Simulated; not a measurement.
# Magnons of Fe₂Si

Fe₂Si in the trigonal space group P3̄m1, with a = 4.052 Å and c = 5.085 Å. Magnons computed with PBEsol, from exchange couplings between the atomic moments.

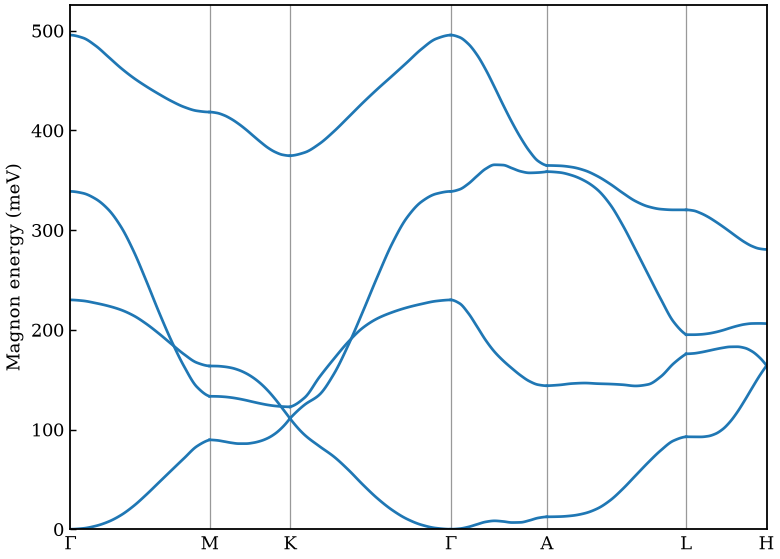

The order computed is ferromagnetic. Of the magnetic orders that were compared for this material it has the lowest energy; the real crystal may still order differently. Four branches, one for each magnetic atom of the cell, reach up to 495.6 meV, at Γ. From Γ towards M the energy starts as the square of the wavevector, as it should in a ferromagnet. The calculation is adiabatic: no gap from magnetic anisotropy, and no damping, which in a metal can wash out the upper branches.

Measured cost: 9 min on 4 threads of Intel Xeon Platinum 8559C (Emerald Rapids), shared host (SCF, exchange couplings and bands, from a saved state, PBEsol, spin-polarised, Fe2Si, 6 atoms, k-mesh 10×10×8, cutoff 420 eV). The earlier runs whose files it reads are not counted.
